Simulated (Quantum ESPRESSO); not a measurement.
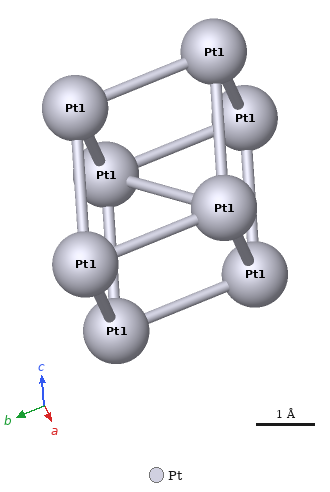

The structure (ball-and-stick view of the cell of the calculation, seen at an oblique angle; atoms are numbered from 1 in the order of the input). An atom can appear more than once, as a periodic image. Near neighbours in the periodic cell (some may lie outside the picture): Pt has 8 Pt at 2.72 to 2.76 Å.

## Fields calculation of Pt

System: Pt (P-1, 1 atom in the cell).
Method: Kohn-Sham DFT of a periodic cell, RPBE, PseudoDojo 0.4.1 SR PBEsol standard, no spin polarisation (Quantum ESPRESSO 7.5).

The structure derives from a Materials Project entry.

### The input
```
&CONTROL
  calculation = 'scf'
  prefix = 'pwscf'
  outdir = './tmp'
  pseudo_dir = './pseudo'
  tprnfor = .true.
  tstress = .true.
  disk_io = 'low'
/
&SYSTEM
  ibrav = 0
  nat = 1
  ntyp = 1
  ecutwfc = 84
  nbnd = 15
  input_dft = 'rpbe'
  occupations = 'smearing'
  smearing = 'mv'
  degauss = 0.00999582
/
&ELECTRONS
  conv_thr = 2d-10
  electron_maxstep = 120
  mixing_beta = 0.5
/
ATOMIC_SPECIES
Pt   195.0840 Pt.upf
CELL_PARAMETERS angstrom
  -1.5821724000    1.5849819900    1.5846552900
   1.6029151900   -1.5797795700    1.6001956600
   1.5674823500    1.5650895200   -1.5794528700
ATOMIC_POSITIONS crystal
Pt     0.0000000000    0.0000000000    0.0000000000
K_POINTS automatic
12 12 12 0 0 0
```

### File pp_density.in
```
&INPUTPP
  prefix = 'pwscf'
  outdir = './tmp'
  filplot = 'density.dat'
  plot_num = 0
/
&PLOT
  nfile = 1
  filepp(1) = 'density.dat'
  iflag = 3
  output_format = 6
  fileout = 'density.cube'
/
```

### File pp_potential.in
```
&INPUTPP
  prefix = 'pwscf'
  outdir = './tmp'
  filplot = 'potential.dat'
  plot_num = 11
/
&PLOT
  nfile = 1
  filepp(1) = 'potential.dat'
  iflag = 3
  output_format = 6
  fileout = 'potential.cube'
/
```

### File pp_elf.in
```
&INPUTPP
  prefix = 'pwscf'
  outdir = './tmp'
  filplot = 'elf.dat'
  plot_num = 8
/
&PLOT
  nfile = 1
  filepp(1) = 'elf.dat'
  iflag = 3
  output_format = 6
  fileout = 'elf.cube'
/
```

### File pp_potential_ks.in
```
&INPUTPP
  prefix = 'pwscf'
  outdir = './tmp'
  filplot = 'potential_ks.dat'
  plot_num = 1
/
&PLOT
  nfile = 1
  filepp(1) = 'potential_ks.dat'
  iflag = 3
  output_format = 6
  fileout = 'potential_ks.cube'
/
```

Command:
```bash
OMP_NUM_THREADS=1 pw.x -in pw.in > pw.out
OMP_NUM_THREADS=1 pp.x -in pp_density.in > pp_density.out
OMP_NUM_THREADS=1 pp.x -in pp_potential.in > pp_potential.out
OMP_NUM_THREADS=1 pp.x -in pp_elf.in > pp_elf.out
OMP_NUM_THREADS=1 pp.x -in pp_potential_ks.in > pp_potential_ks.out
```

### Output
```
This program is part of the open-source Quantum ESPRESSO suite
     for quantum simulation of materials; please cite
         "P. Giannozzi et al., J. Phys.:Condens. Matter 21 395502 (2009);
         "P. Giannozzi et al., J. Phys.:Condens. Matter 29 465901 (2017);
         "P. Giannozzi et al., J. Chem. Phys. 152 154105 (2020);
          URL
     in publications or presentations arising from this work. More details at

     IMPORTANT: XC functional enforced from input :
     Exchange-correlation= RPBE
                           (   1   4  44   4   0   0   0)
     Any further DFT definition will be discarded
     Please, verify this is what you really want

     Message from routine setup:
     using ibrav=0 with symmetry is DISCOURAGED, use correct ibrav instead

     G-vector sticks info
     --------------------
     sticks:   dense  smooth     PW     G-vecs:    dense   smooth      PW
     Sum         685     685    245                11141    11141    2393

     Using Slab Decomposition

     bravais-lattice index     =            0
     lattice parameter (alat)  =       5.1844  a.u.
     unit-cell volume          =     107.3151 (a.u.)^3
     number of atoms/cell      =            1
     number of atomic types    =            1
     number of electrons       =        18.00
     number of Kohn-Sham states=           15
     kinetic-energy cutoff     =      84.0000  Ry
     charge density cutoff     =     336.0000  Ry
     scf convergence threshold =      2.0E-10
     mixing beta               =       0.5000
     number of iterations used =            8  plain     mixing
     Exchange-correlation= RPBE
                           (   1   4  44   4   0   0   0)

     celldm(1)=   5.184387  celldm(2)=   0.000000  celldm(3)=   0.000000
     celldm(4)=   0.000000  celldm(5)=   0.000000  celldm(6)=   0.000000

     crystal axes: (cart. coord. in units of alat)
               a(1) = (  -0.576707   0.577731   0.577612 )
               a(2) = (   0.584268  -0.575835   0.583277 )
               a(3) = (   0.571352   0.570480  -0.575716 )

     reciprocal axes: (cart. coord. in units 2 pi/alat)
               b(1) = ( -0.001598  0.869492  0.859999 )
               b(2) = (  0.859749  0.002596  0.855805 )
               b(3) = (  0.869437  0.874986 -0.007092 )

     PseudoPot. # 1 for Pt read from file:
     Pt.upf
     Pseudo is Norm-conserving + core correction, Zval = 18.0
     Generated using ONCVPSP code by D. R. Hamann
     Using radial grid of 1358 points,  8 beta functions with:
                l(1) =   0
                l(2) =   0
                l(3) =   1
                l(4) =   1
                l(5) =   2
                l(6) =   2
                l(7) =   3
                l(8) =   3

     atomic species   valence    mass     pseudopotential
     Pt               18.00   195.08400     Pt( 1.00)

      2 Sym. Ops., with inversion, found

   Cartesian axes

     site n.     atom                  positions (alat units)
         1        Pt     tau(   1) = (   0.0000000   0.0000000   0.0000000  )

     number of k points=   868  Marzari-Vanderbilt smearing, width (Ry)=  0.0100

     Number of k-points >= 100: set verbosity='high' to print them.

     Dense  grid:    11141 G-vectors     FFT dimensions: (  32,  32,  30)

     Initial potential from superposition of free atoms

     starting charge      17.9999, renormalised to      18.0000
     Starting wfcs are   10 randomized atomic wfcs +    5 random wfcs

     Self-consistent Calculation

     iteration #  1     ecut=    84.00 Ry     beta= 0.50
     Davidson diagonalization with overlap
     ethr =  1.00E-02,  avg # of iterations =  5.5

     Threshold (ethr) on eigenvalues was too large:
     Diagonalizing with lowered threshold

     Davidson diagonalization with overlap
     ethr =  3.22E-04,  avg # of iterations =  2.1

     total energy              =    -261.48100920 Ry
     estimated scf accuracy    <       0.05700403 Ry

     iteration #  2     ecut=    84.00 Ry     beta= 0.50
     Davidson diagonalization with overlap
     ethr =  3.17E-04,  avg # of iterations =  2.1

     total energy              =    -261.49204350 Ry
     estimated scf accuracy    <       0.00273339 Ry

     iteration #  3     ecut=    84.00 Ry     beta= 0.50
     Davidson diagonalization with overlap
     ethr =  1.52E-05,  avg # of iterations =  3.4

     total energy              =    -261.49230314 Ry
     estimated scf accuracy    <       0.00052740 Ry

     iteration #  4     ecut=    84.00 Ry     beta= 0.50
     Davidson diagonalization with overlap
     ethr =  2.93E-06,  avg # of iterations =  2.0

     total energy              =    -261.49233321 Ry
     estimated scf accuracy    <       0.00000406 Ry

     iteration #  5     ecut=    84.00 Ry     beta= 0.50
     Davidson diagonalization with overlap
     ethr =  2.25E-08,  avg # of iterations =  2.1

     total energy              =    -261.49233474 Ry
     estimated scf accuracy    <       0.00000032 Ry

     iteration #  6     ecut=    84.00 Ry     beta= 0.50
     Davidson diagonalization with overlap
     ethr =  1.78E-09,  avg # of iterations =  2.0

     total energy              =    -261.49233476 Ry
     estimated scf accuracy    <       0.00000004 Ry

     iteration #  7     ecut=    84.00 Ry     beta= 0.50
     Davidson diagonalization with overlap
     ethr =  2.00E-10,  avg # of iterations =  2.0

     total energy              =    -261.49233477 Ry
     estimated scf accuracy    <          4.7E-09 Ry

     iteration #  8     ecut=    84.00 Ry     beta= 0.50
     Davidson diagonalization with overlap
     ethr =  2.60E-11,  avg # of iterations =  1.5

     End of self-consistent calculation

     Number of k-points >= 100: set verbosity='high' to print the bands.

     the Fermi energy is    21.7247 ev

!    total energy              =    -261.49233477 Ry
     estimated scf accuracy    <          4.0E-11 Ry
     smearing contrib. (-TS)   =       0.00035333 Ry
     internal energy E=F+TS    =    -261.49268810 Ry

     The total energy is F=E-TS. E is the sum of the following terms:
     one-electron contribution =     -56.85318345 Ry
     hartree contribution      =      39.98072652 Ry
     xc contribution           =     -47.69023843 Ry
     ewald contribution        =    -196.92999273 Ry

     convergence has been achieved in   8 iterations

     Forces acting on atoms (cartesian axes, Ry/au):

     atom    1 type  1   force =     0.00000000    0.00000000    0.00000000

     Total force =     0.000000     Total SCF correction =     0.000000

     Computing stress (Cartesian axis) and pressure

          total   stress  (Ry/bohr**3)                   (kbar)     P=       18.00
   0.00012663   0.00009168  -0.00013330           18.63       13.49      -19.61
   0.00009168   0.00009383  -0.00004042           13.49       13.80       -5.95
  -0.00013330  -0.00004042   0.00014658          -19.61       -5.95       21.56

=------------------------------------------------------------------------------=
   JOB DONE.
=------------------------------------------------------------------------------=
```

### File pp_density.out
```
This program is part of the open-source Quantum ESPRESSO suite
     for quantum simulation of materials; please cite
         "P. Giannozzi et al., J. Phys.:Condens. Matter 21 395502 (2009);
         "P. Giannozzi et al., J. Phys.:Condens. Matter 29 465901 (2017);
         "P. Giannozzi et al., J. Chem. Phys. 152 154105 (2020);
          URL
     in publications or presentations arising from this work. More details at

     ./tmp/pwscf.save/

     IMPORTANT: XC functional enforced from input :
     Exchange-correlation= RPBE
                           (   1   4  44   4   0   0   0)
     Any further DFT definition will be discarded
     Please, verify this is what you really want

     G-vector sticks info
     --------------------
     sticks:   dense  smooth     PW     G-vecs:    dense   smooth      PW
     Sum         685     685    245                11141    11141    2393

     Using Slab Decomposition

     Calling punch_plot, plot_num =   0
     Writing data to file  density.dat
     Reading data from file  density.dat

     Writing data to be plotted to file density.cube
     Plot Type: 3D                     Output format: Gaussian cube

=------------------------------------------------------------------------------=
   JOB DONE.
=------------------------------------------------------------------------------=
```

### File pp_potential.out
```
This program is part of the open-source Quantum ESPRESSO suite
     for quantum simulation of materials; please cite
         "P. Giannozzi et al., J. Phys.:Condens. Matter 21 395502 (2009);
         "P. Giannozzi et al., J. Phys.:Condens. Matter 29 465901 (2017);
         "P. Giannozzi et al., J. Chem. Phys. 152 154105 (2020);
          URL
     in publications or presentations arising from this work. More details at

     ./tmp/pwscf.save/

     IMPORTANT: XC functional enforced from input :
     Exchange-correlation= RPBE
                           (   1   4  44   4   0   0   0)
     Any further DFT definition will be discarded
     Please, verify this is what you really want

     G-vector sticks info
     --------------------
     sticks:   dense  smooth     PW     G-vecs:    dense   smooth      PW
     Sum         685     685    245                11141    11141    2393

     Using Slab Decomposition

     Calling punch_plot, plot_num =  11
     Writing data to file  potential.dat
     Reading data from file  potential.dat

     Writing data to be plotted to file potential.cube
     Plot Type: 3D                     Output format: Gaussian cube

=------------------------------------------------------------------------------=
   JOB DONE.
=------------------------------------------------------------------------------=
```

### File pp_elf.out
```
This program is part of the open-source Quantum ESPRESSO suite
     for quantum simulation of materials; please cite
         "P. Giannozzi et al., J. Phys.:Condens. Matter 21 395502 (2009);
         "P. Giannozzi et al., J. Phys.:Condens. Matter 29 465901 (2017);
         "P. Giannozzi et al., J. Chem. Phys. 152 154105 (2020);
          URL
     in publications or presentations arising from this work. More details at

     ./tmp/pwscf.save/

     IMPORTANT: XC functional enforced from input :
     Exchange-correlation= RPBE
                           (   1   4  44   4   0   0   0)
     Any further DFT definition will be discarded
     Please, verify this is what you really want

     G-vector sticks info
     --------------------
     sticks:   dense  smooth     PW     G-vecs:    dense   smooth      PW
     Sum         685     685    245                11141    11141    2393

     Using Slab Decomposition

     Calling punch_plot, plot_num =   8
     Message from routine do_elf_kin:
     elf/kin + US not fully implemented
     Writing data to file  elf.dat
     Reading data from file  elf.dat

     Writing data to be plotted to file elf.cube
     Plot Type: 3D                     Output format: Gaussian cube

=------------------------------------------------------------------------------=
   JOB DONE.
=------------------------------------------------------------------------------=
```

### File pp_potential_ks.out
```
This program is part of the open-source Quantum ESPRESSO suite
     for quantum simulation of materials; please cite
         "P. Giannozzi et al., J. Phys.:Condens. Matter 21 395502 (2009);
         "P. Giannozzi et al., J. Phys.:Condens. Matter 29 465901 (2017);
         "P. Giannozzi et al., J. Chem. Phys. 152 154105 (2020);
          URL
     in publications or presentations arising from this work. More details at

     ./tmp/pwscf.save/

     IMPORTANT: XC functional enforced from input :
     Exchange-correlation= RPBE
                           (   1   4  44   4   0   0   0)
     Any further DFT definition will be discarded
     Please, verify this is what you really want

     G-vector sticks info
     --------------------
     sticks:   dense  smooth     PW     G-vecs:    dense   smooth      PW
     Sum         685     685    245                11141    11141    2393

     Using Slab Decomposition

     Calling punch_plot, plot_num =   1
     Writing data to file  potential_ks.dat
     Reading data from file  potential_ks.dat

     Writing data to be plotted to file potential_ks.cube
     Plot Type: 3D                     Output format: Gaussian cube

=------------------------------------------------------------------------------=
   JOB DONE.
=------------------------------------------------------------------------------=
```

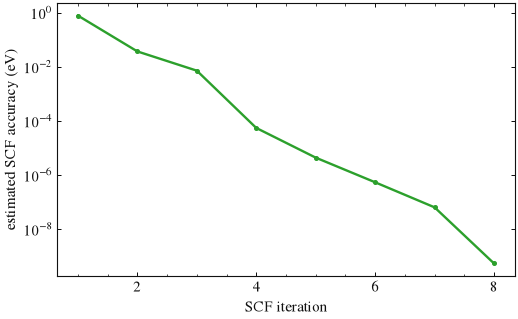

Convergence of the self-consistent field: estimated SCF accuracy against the iteration. The field takes 8 iterations in all.

### Results in brief

```tsv
quantity	value
outcome	converged
space group (tolerance 0.01 Å)	P-1 (2)
electrons treated	18
free energy	−3557.7845 eV
Fermi energy	21.725 eV
gap on the k-point mesh	none (metallic)
pressure	1.80 GPa
largest force (length of the vector)	under 0.001 eV/Å
hardware	1 thread of AMD EPYC (Zen 5), 16 GiB of memory available, shared host
wall time	99 s
peak memory	0.32 GiB
```

Further notes kept with the run: potentials made for another functional. Points of doubt noted for this run: potentials made for another functional. Spin–orbit coupling is left out, which matters for Pt.
